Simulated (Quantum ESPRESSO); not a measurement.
# Neighbours in LaIrGe₃, shell by shell

LaIrGe₃ (space group I4mm, No. 107), with a = 4.409 Å and c = 10.052 Å. The picture shows the structure after relaxing cell and atoms with PBEsol in Quantum ESPRESSO.

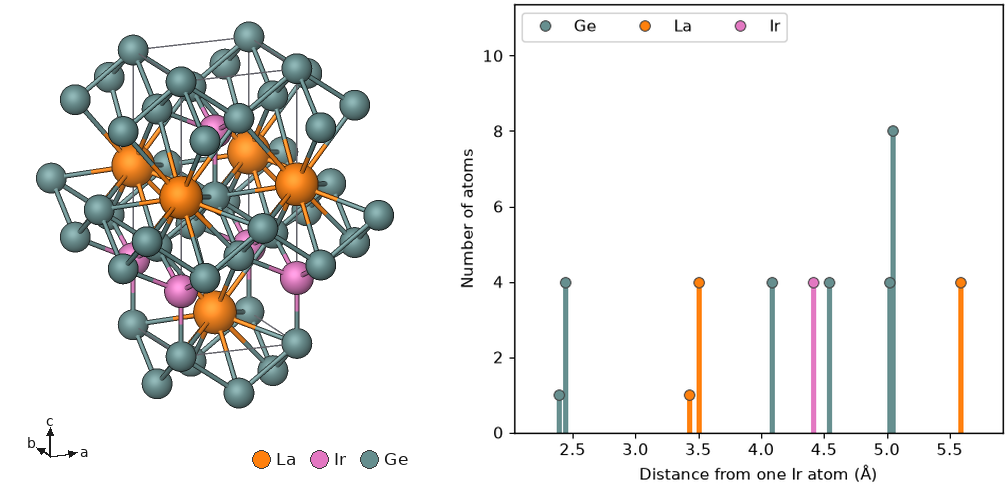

Counting outward from one Ir, the atoms come in shells: 1 Ge at 2.39 Å, 4 Ge at 2.44 Å, 1 La at 3.43 Å and 4 La at 3.50 Å. A pair distribution function has its peaks at these distances, each broadened by the atoms' motion. The nearest other Ir atoms lie 4.41 Å away, 1.84 times as far as the first shell.

```
distance (Å)  element  atoms
       2.393       Ge      1
       2.444       Ge      4
       3.427       La      1
       3.504       La      4
       4.081       Ge      4
       4.409       Ir      4
       4.541       Ge      4
       5.016       Ge      4
       5.041       Ge      8
       5.584       La      4
```

Run time: 8.2 min on 4 MPI ranks of Intel Xeon Platinum 8488C (Sapphire Rapids), shared host (Quantum ESPRESSO's pw.x, cell relaxation, PBEsol, LaGe3Ir, 5 atoms, k-mesh 8×8×8, cutoff 612.3 eV).

[This study's Quantum ESPRESSO runs used version 7.5.]
